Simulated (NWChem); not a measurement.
**B3LYP/def2-SVP (core potential) run of CsF (SMILES [F][Cs])**

We compute a structure relaxation of CsF. 

Program for the calculation: NWChem 7.3.0.

6 further runs of the same task are left out: 6 set aside as unsound or not needed.

**1. The molecule**

CsF has 2 atoms, charge 0, and is taken as a singlet. SMILES: `[F][Cs]`. Geometry: the measured bond length. The run starts from this shape.

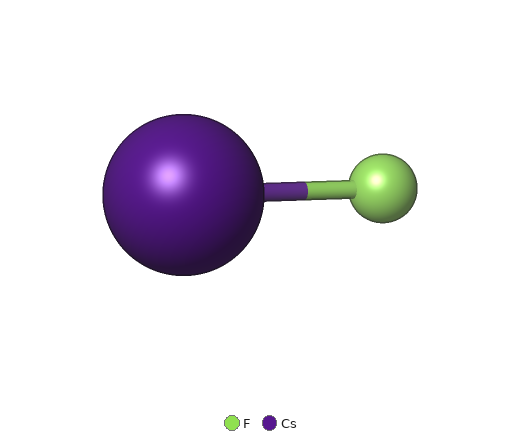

Viewed from a chosen angle; fluorine green, caesium purple.

**2. A geometry optimisation at B3LYP/def2-SVP (core potential)**

Contents of calc.nw:

```
start calc
memory 2200 mb

geometry units angstrom
  F     0.000000    0.000000    0.000000
  Cs    0.000000    0.000000    2.345351
end

basis spherical bse
  * library def2-SVP
end

ecp bse
  Cs library def2-SVP
end

dft
  xc b3lyp
  mult 1
  grid fine
  convergence energy 0.001
  maxiter 100
  mulliken
  print low
end

driver
  tight
  maxiter 40
end

task dft optimize
```

Started as:

```console
$ nwchem calc.nw > calc.out
```

What values should one expect? Wanted: total energy at the end; bond length.

Computed results:

Level: B3LYP/def2-SVP (core potential).

| quantity | value |
| --- | --- |
| total energy at the end | -119.96254 Eh |
| bond length | 2.407 Å |

**Reading.** At the final geometry: Bond lengths: F1–Cs2 2.407 Å. The optimisation took 6 steps and changed the energy by -0.017 eV. The measured bond length is 2.345 Å (Huber and Herzberg, Constants of Diatomic Molecules); the computed value is 0.062 Å (2.6 %) too high.

**Sources of the measured values.**

From Huber and Herzberg, Constants of Diatomic Molecules, for the gas: bond length 2.34535 Å.

The NWChem run behind this (2 atoms in its input) took 8.7 s on one thread of Intel Xeon Platinum 8259CL (Skylake/Cascade Lake). The host was shared with other jobs.
